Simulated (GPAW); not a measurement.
# Energy-loss spectra of AlFe at finite momentum

What would EELS show for AlFe at finite q?

Program: GPAW 26.7.0. Level of theory: DFT, PBE, plane-wave PAW (GPAW data sets), scalar-relativistic, RPA, finite momentum transfer. Results are calculated unless marked as measured.

### Step 1. The structure

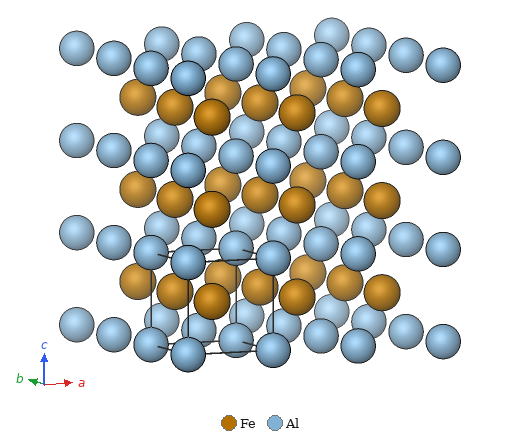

Start, viewed slightly off an axis; iron orange, aluminium light blue. 3×3×3 cells are drawn. Some periodic images of atoms are drawn too.

Coordinates:

```cif
data_structure
_symmetry_space_group_name_H-M 'Pm-3m'
_symmetry_Int_Tables_number 221
_cell_length_a 2.9100
_cell_length_b 2.9100
_cell_length_c 2.9100
_cell_angle_alpha 90.000
_cell_angle_beta 90.000
_cell_angle_gamma 90.000
_cell_volume 24.64
loop_
_atom_site_label
_atom_site_type_symbol
_atom_site_symmetry_multiplicity
_atom_site_Wyckoff_symbol
_atom_site_fract_x
_atom_site_fract_y
_atom_site_fract_z
_atom_site_occupancy
Fe1 Fe 1 b 0.50000 0.50000 0.50000 1
Al1 Al 1 a 0.00000 0.00000 0.00000 1
```

### Step 2. Ground state

First the ground state: is it a metal or has it a gap?

This step: DFT, PBE, plane-wave PAW (GPAW data sets), scalar-relativistic, ground state (GPAW 26.7.0).

The input, gs.py:

```python
from ase import Atoms
from ase.dft.bandgap import bandgap
from gpaw import GPAW, PW, FermiDirac

atoms = Atoms(['Fe', 'Al'],
              cell=[[2.910000000000, 0.000000000000, 0.000000000000],
                    [0.000000000000, 2.910000000000, 0.000000000000],
                    [0.000000000000, 0.000000000000, 2.910000000000]],
              scaled_positions=[[0.500000000000, 0.500000000000, 0.500000000000],
                                [0.000000000000, 0.000000000000, 0.000000000000]],
              pbc=[True, True, True])
atoms.set_initial_magnetic_moments([3.0, 0.0])
atoms.calc = GPAW(mode=PW(450), xc='PBE', kpts={'size': (8, 8, 8), 'gamma': True},
                  occupations=FermiDirac(0.05), maxiter=150, txt='gs.txt')
print('energy (eV)', atoms.get_potential_energy())
print('Fermi level (eV)', atoms.calc.get_fermi_level())
print('valence electrons', atoms.calc.get_number_of_electrons())
print('gap (eV)', bandgap(atoms.calc, output=None)[0])
print('direct gap (eV)', bandgap(atoms.calc, direct=True, output=None)[0])
print('moments', atoms.get_magnetic_moments().round(3).tolist())
atoms.calc.write('gs.gpw')
```

Started as:

```sh
> OMP_NUM_THREADS=1 python gs.py
```

Numbers of over 12 decimals in the logs are rounded to 6 here.

Output:

```text
__  _  _
 | _ |_)|_||  |
 |__||  | ||/\| - 26.7.0

Versions:
  Python: 3.12.14
  ASE:    3.29.0
  Numpy:  2.5.5
  Scipy:  1.18.1
  Libxc:  7.0.0

Input parameters:
  mode=PW(ecut=450.000000),
  kpts=MonkhorstPack(size=(8, 8, 8), gamma=True),
  maxiter=150,
  occupations=Occupations(name='fermi-dirac', width=0.05, fixmagmom=False),
  xc=XC(name='PBE')

Diagonalizing LCAO Hamiltonian
Converting LCAO to pw mode
[...]
|          2 |         7.075 |     1.000 |         6.639 |     1.000 |
[...]
|         11 |        24.026 |     0.000 |        23.903 |     0.000 |
|         12 |        30.446 |     0.000 |        30.405 |     0.000 |

No gap
No difference between direct/indirect transitions

--- standard output ---
energy (eV) -13.327861
Fermi level (eV) 9.117373
valence electrons 11.0
gap (eV) 0.0
direct gap (eV) 0.0
moments [-0.779, 0.03]
[key lines of the parts left out:]
Converged in 18 steps
Free energy:     -13.337816
dipole moment: (-4.969919, -4.969919, -4.969919)  # |e|*Ang
```

The job ended after 18 s (1 thread of Arm Neoverse V1, shared host; peak memory 0.13 GiB).

This step gave:

```
energy       : -13.33 eV
Fermi energy : 9.117 eV
electrons    : 11
site moments : -0.779, 0.03 μB
```

There are states at the Fermi level within the smearing, so the occupations stay smeared.

### Step 3. Bands for the response

The response needs many more empty bands than the density does.

This step: DFT, PBE, plane-wave PAW (GPAW data sets), scalar-relativistic, bands at fixed density (GPAW 26.7.0).

The input, nscf.py:

```python
from ase.dft.bandgap import bandgap
from gpaw import GPAW, FermiDirac

calc = GPAW('gs.gpw').fixed_density(kpts={'size': (16, 16, 16), 'gamma': True}, nbands=27, convergence={'bands': 21},
                                    occupations=FermiDirac(0.05), txt='nscf.txt')
print('gap (eV)', bandgap(calc, output=None)[0])
print('direct gap (eV)', bandgap(calc, direct=True, output=None)[0])
print('top band over the Fermi level (eV)', min(calc.get_eigenvalues(kpt=k)[20] for k in range(len(calc.get_ibz_k_points()))) - calc.get_fermi_level())
calc.write('full.gpw', mode='all')
```

Started as:

```sh
> OMP_NUM_THREADS=1 python nscf.py
```

Output:

```text
Diagonalizing LCAO Hamiltonian
Converting LCAO to pw mode
convergence criteria:
- Maximum integral of absolute [eigenst]ate change: 4e-08 eV^2 / valence electron
maximum number of iterations: 150

SCF iterations
|iter     |      energy | eigst |  dens |  magmom |
|iter:   1||             | +2.66 |       |  -0.7522|
|iter:   2||             | +0.99 |       |  -0.7522|
|iter:   3||             | +0.17 |       |  -0.7522|
[...]
|iter:   9||             | -6.98 |       |  -0.7522|
|iter:  10||             | -7.33 |       |  -0.7522|
|iter:  11||             | -7.72c|       |  -0.7522|
SCF steps: 11
  __  _  _
 | _ |_)|_||  |
 |__||  | ||/\| - 26.7.0

Versions:
  Python: 3.12.14
  ASE:    3.29.0
  Numpy:  2.5.5
  Scipy:  1.18.1
  Libxc:  7.0.0

Input parameters:
  mode=PW(ecut=450.000000),
  convergence={'bands': 21},
  gpts=array([15, 15, 15]),
  kpts=MonkhorstPack(size=(16, 16, 16), gamma=True),
  maxiter=150,
  nbands=27,
  occupations=Occupations(name='fermi-dirac', width=0.05, fixmagmom=False),
  parallel={},
  xc=XC(name='PBE')

--- standard output ---
gap (eV) 0.0
direct gap (eV) 0.0
top band over the Fermi level (eV) 25.809604
```

Wall time 80 s (1 thread); peak memory 0.23 GiB.

### Step 4. Loss at finite momentum

The inverse dielectric function at finite momentum is what electrons and inelastic X-rays measure.

This step: DFT, PBE, plane-wave PAW (GPAW data sets), scalar-relativistic, RPA, finite momentum transfer (GPAW 26.7.0).

The input, eels.py:

```python
import numpy as np
from gpaw.response.df import DielectricFunction

df = DielectricFunction('full.gpw', frequencies={'type': 'nonlinear', 'domega0': 0.03, 'omega2': 8},
                        ecut=50,
                        eta=0.1,
                        nbands=21,
                        txt='df.txt')
for i, q_c in enumerate([[0.1250000000, 0.0000000000, 0.0000000000], [0.2500000000, 0.0000000000, 0.0000000000], [0.5000000000, 0.0000000000, 0.0000000000]]):
    df.get_eels_spectrum(xc='RPA', q_c=np.array(q_c), filename=f'eels_{i}.csv')
```

Started as:

```sh
> OMP_NUM_THREADS=1 python eels.py
```

Output:

```text
Using integrator: PointIntegrator
NonLinearFrequencyDescriptor(from 0.000 to 42.305 eV, 443 points)
Nonperiodic BCs:  [False False False]
Using integrator: PointIntegrator
NonLinearFrequencyDescriptor(from 0.000 to 42.305 eV, 443 points)
Nonperiodic BCs:  [False False False]
Using integrator: PointIntegrator

Calculating chi0 body with:
    Ground state adapter containing:
    Number of spins: 2
    Number of kpoints: 4096
    Number of irreducible kpoints: 165
    Number of completely occupied states: 3
    Number of partially occupied states: 7

    Linear response parametrization:
    q_c: [0.125, 0.0, 0.0]
    Number of frequency points: 443
    Planewave cutoff: 50.0
    Number of bands: 21
    Number of planewaves: 23
    Broadening (eta): 0.1

Integrating chi0 body.

Symmetries of q_c:
    Direct symmetries (Uq -> q): 8
    Indirect symmetries (TUq -> q): 0
In total 8 allowed symmetries.

720 groups of equivalent kpoints. 82.421875% reduction.

Integral kind: spectral function
```

Run time: 44 s. Hardware: 1 thread; peak memory 0.24 GiB.

Read-outs, printed or worked out from the files:

| Item | Value |
| --- | --- |
| centre of weight of the strongest loss peak in the window | 20.80 eV |

The loss function −Im 1/ε(q,E) has structure finer than the step of the table below, so its rows give means over 1 eV, whole bins alone (the curve runs from 0 to 25.8 eV). Peaks (eV: height): q = 0.27 Å⁻¹ 21.8: 2.84; q = 0.54 Å⁻¹ 21.6: 2.54; q = 1.08 Å⁻¹ 23.6: 1.77.

The momentum lies along (1.00, 0.00, 0.00); shown as far as the bands summed reach, 26 eV; sum at mesh points, not converged in k. The loss function −Im 1/ε(q,E) by energy loss; means over each step:

```tsv
energy loss (eV)	q = 0.27 Å⁻¹	q = 0.54 Å⁻¹	q = 1.08 Å⁻¹
1	0.0274	0.0302	0.0246
2	0.0593	0.0427	0.0337
3	0.106	0.0733	0.0490
4	0.109	0.0987	0.0776
5	0.115	0.128	0.106
6	0.0806	0.116	0.114
7	0.0905	0.0921	0.108
8	0.111	0.102	0.121
9	0.128	0.119	0.150
10	0.169	0.147	0.176
11	0.211	0.194	0.202
12	0.250	0.233	0.228
13	0.354	0.326	0.273
14	0.510	0.484	0.417
15	0.659	0.652	0.523
16	0.930	0.875	0.794
17	1.31	1.23	0.899
18	1.70	1.63	1.08
19	2.23	1.94	1.24
20	2.53	2.18	1.33
21	2.65	2.34	1.33
22	2.65	2.42	1.44
23	2.03	2.03	1.57
24	1.32	1.40	1.65
25	0.895	1.04	1.30
```

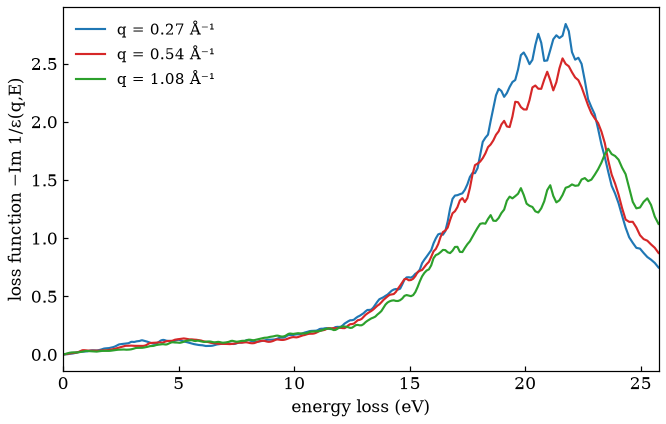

Loss function −Im 1/ε(q,E) against energy loss.

### Step 5. Results

| Item | Value |
| --- | --- |
| centre of weight of the strongest loss peak in the window (loss at finite momentum, q = 0.27 per Å) | 20.8 eV |

At q = 0.27 Å⁻¹ the loss function has distinct maxima near 20.6 eV and 21.8 eV. Heights and fine structure depend on the k-mesh and the broadening typed. The window ends at 26 eV, and stronger loss can lie above it. 

[Machine, clock and banner lines and Python warnings are left out of the logs.]

[Logs are printed without paths, hosts, clocks, repeated set-up lines and the standing remarks that a program may print on its own settings, such as how far it seeks lower states.]

[Hosts, paths, dates, database ids (printed as entryN), source tags and the programs' standing remarks are cut or masked in the printed files.]
